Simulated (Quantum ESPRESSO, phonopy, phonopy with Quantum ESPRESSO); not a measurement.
# Grüneisen parameters and expansion of ZrO2 (Fm-3m), part 8 of 8

Which modes of ZrO2 drive its thermal expansion?

Quantum ESPRESSO 7.5; DFT LDA, scalar-relativistic, plane waves, PseudoDojo norm-conserving pseudopotentials.

So far. Step 25 (Self-consistent run, V/V0 1.05): The run ends at a pressure of -11.97 GPa. Step 26 (Zone-centre response): The Born charges sum to zero within 2.1e-4 e; the rest is removed before use. Acoustic frequencies in this log differ from zero by the error of the sum rule, which ph.x does not impose.

The database entry behind the starting cell differs from later determinations by our own check (about 0.5 % short), so it need not match the best structure at ambient conditions.

**27. A displaced supercell**

One atom (for the harmonic constants) or a pair of atoms (for the cubic ones) is moved by a few hundredths of an ångström; the forces on all atoms give a column of force constants. The threshold is tight because the forces are small.

System of this step: ZrO2. It takes space group Imm2 (No. 44, orthorhombic). The conventional cell has a = 7.222 Å, b = 10.213 Å, c = 7.222 Å, α = 90.00°, β = 90.00°, γ = 90.00°. Zr has 8 O at 2.19 to 2.23 Å nearest. Nearest to Zr lie 8 O at 2.21 Å. Nearest to O lie 4 Zr at 2.19 to 2.21 Å. Farther neighbours and most contacts between anions are not listed.

Contents of disp-00001.in:

```
&CONTROL
  calculation = 'scf'
  prefix      = 'x'
  outdir      = './tmp'
  pseudo_dir  = './pseudo'
  tprnfor     = .true.
  disk_io     = 'none'
/
&SYSTEM
  ibrav       = 0
  nat         = 24
  ntyp        = 2
  ecutwfc     = 84.0
  occupations = 'fixed'
  nbnd        = 98
/
&ELECTRONS
  conv_thr         = 1.0d-11
  mixing_beta      = 0.7
  electron_maxstep = 100
/
ATOMIC_SPECIES
 Zr     91.2240  Zr.upf
 O      15.9990  O.upf
CELL_PARAMETERS angstrom
     0.000000000    5.106543878    5.106543878
     5.106543878    0.000000000    5.106543878
     5.106543878    5.106543878    0.000000000
ATOMIC_POSITIONS crystal
 Zr     0.002769414   0.000000000   0.000000000
 Zr     0.500000000   0.000000000   0.000000000
 Zr     0.000000000   0.500000000   0.000000000
 Zr     0.500000000   0.500000000   0.000000000
 Zr     0.000000000   0.000000000   0.500000000
 Zr     0.500000000   0.000000000   0.500000000
 Zr     0.000000000   0.500000000   0.500000000
 Zr     0.500000000   0.500000000   0.500000000
 O      0.125000000   0.125000000   0.125000000
 O      0.625000000   0.125000000   0.125000000
 O      0.125000000   0.625000000   0.125000000
 O      0.625000000   0.625000000   0.125000000
 O      0.125000000   0.125000000   0.625000000
 O      0.625000000   0.125000000   0.625000000
 O      0.125000000   0.625000000   0.625000000
 O      0.625000000   0.625000000   0.625000000
 O      0.375000000   0.375000000   0.375000000
 O      0.875000000   0.375000000   0.375000000
 O      0.375000000   0.875000000   0.375000000
 O      0.875000000   0.875000000   0.375000000
 O      0.375000000   0.375000000   0.875000000
 O      0.875000000   0.375000000   0.875000000
 O      0.375000000   0.875000000   0.875000000
 O      0.875000000   0.875000000   0.875000000
K_POINTS automatic
 3 3 3 0 0 0
```

The run is started by

```sh
OMP_NUM_THREADS=1 mpirun -n 4 pw.x -nk 4 -in disp-00001.in > disp-00001.out
```

Log:

```text
[banner, memory and clock lines left out]
Program PWSCF v.7.5

     Message from routine setup:
     using ibrav=0 with symmetry is DISCOURAGED, use correct ibrav instead

     G-vector sticks info

     bravais-lattice index     =            0
     lattice parameter (alat)  =      13.6471  a.u.
     unit-cell volume          =    1797.2471 (a.u.)^3
     number of atoms/cell      =           24
     number of atomic types    =            2
     number of electrons       =       192.00
[...]
atom    1 type  1   force =     0.00000000   -0.00679986   -0.00679986
     atom    2 type  1   force =    -0.00000000    0.00472628    0.00472628
     atom    3 type  1   force =     0.00231791   -0.00236981    0.00240775
[...]
atom   23 type  2   force =     0.00066468    0.00020573    0.00020573
     atom   24 type  2   force =    -0.00080105    0.00003952    0.00003952

     Total force =     0.014692     Total SCF correction =     0.000003
     Message from routine punch:
     Nothing written, as per user request (disk_io='none')
[key lines of the parts left out:]
!    total energy              =   -1342.84751254 Ry
convergence has been achieved in  20 iterations
```

Wall time 5.8 min (4 MPI ranks of Arm Neoverse V1, shared host).

**28. Phonons, V/V0 1.05**

This step: DFT LDA, scalar-relativistic, plane waves, PseudoDojo norm-conserving pseudopotentials (phonopy with Quantum ESPRESSO 4.10.0 / 7.5).

The job ended after 7.9 min (8 threads; 55 min of CPU time).

Phonopy, LO-TO term from ph.x's tensors. The phonon branches at the labelled points (cm⁻¹):

```
    point  branch 1  branch 2  branch 3  branch 4  branch 5  branch 6  branch 7  branch 8  branch 9
        Γ         0         0         0       208       208       541       541       541       628
        X      -224       109       109       277       277       340       525       525       654
        U      -100       114       176       271       310       336       508       542       624
jump to K       -99       114       176       271       310       336       508       542       624
        Γ         0         0         0       208       208       541       541       541       628
        L       104       104       227       369       369       478       478       491       558
        W       108       134       149       238       238       437       437       593       596
        X      -224       109       109       277       277       340       525       525       654
```

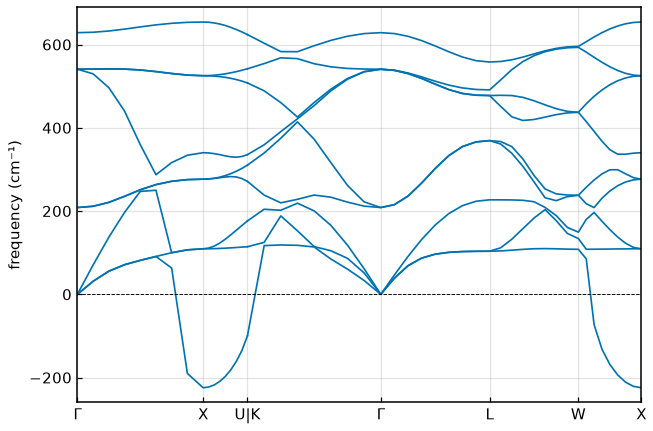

Phonon branches along the path.

The lowest frequency on the path is -224 cm⁻¹, so the cell is unstable here and gives no valid free energy. The highest zone-centre mode (no LO–TO term) moved by -7.2 % for a volume change of +5.0 %.

The time given is that of the 2 pw.x runs on displaced cells behind this step.

**29. How the modes move with volume**

This step: DFT LDA, scalar-relativistic, plane waves, PseudoDojo norm-conserving pseudopotentials (phonopy 4.10.0).

Volume series, by row:

```
 V/V0  V (Å³/atom)  pressure (GPa)  E - E0 (meV/atom)  gap (eV)  zero-point energy (meV/atom)  lowest on the path (cm⁻¹)  highest at Gamma without the LO-TO term (cm⁻¹)
 0.97        10.25           8.788              8.543     3.437                             -                     -161.6                                           610.3
0.985        10.41           4.211              2.097     3.397                             -                     -177.1                                           596.5
    1        10.57           -0.02                  0     3.358                             -                     -190.4                                             583
1.015        10.73          -3.935              1.934     3.319                             -                       -202                                           569.9
 1.03        10.89          -7.557              7.596      3.28                             -                     -212.4                                           557.1
 1.05         11.1          -11.97              20.46     3.228                             -                     -224.4                                           540.7
```

The optical frequency at Gamma without the LO-TO term by V/V0:

```
  V/V0  mode 4 (cm⁻¹)  mode 7 (cm⁻¹)
0.9700            299            610
0.9850            282            596
1.0000            265            583
1.0150            249            570
1.0300            232            557
1.0500            208            541
```

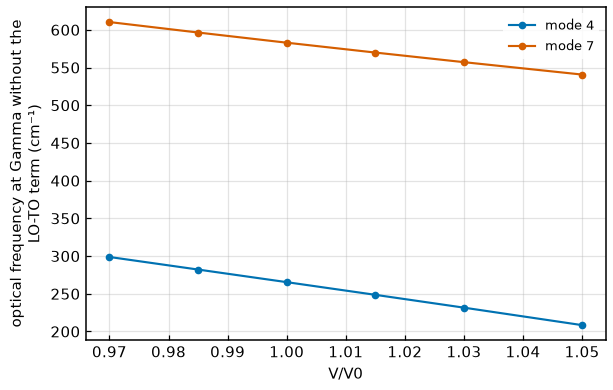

Optical frequency at Gamma without the LO-TO term against V/V0.

**30. What came out**

```json
{"lowest frequency over the volumes": "-224 cm⁻¹"}
```

What this shows: Imaginary modes appear at V/V0 = 0.97, 0.985, 1, 1.015, 1.03 and 1.05, so too few stable volumes remain for a free-energy fit. Mode Grüneisen parameters diverge near a vanishing branch and are not given. The starting cell comes from a crystallographic database, so the instability may belong to the level of theory or to the 0 K harmonic picture and not to the crystal. The supercell is small, so only a few wavevectors are exact. The supercell is small: only its own wavevectors are exact, and branches between them are interpolated and can be misplaced.

[Logs are printed without paths, hosts, clocks, repeated set-up lines and the standing remarks that a program may print on its own settings, such as how far it seeks lower states.]

[Hosts, paths, dates, database ids (printed as entryN), source tags and the programs' standing remarks are cut or masked in the printed files.]

[A step with changed settings may run another functional than the one named; its input shows which.]

[Of the runs on displaced cells, only some may be shown.]
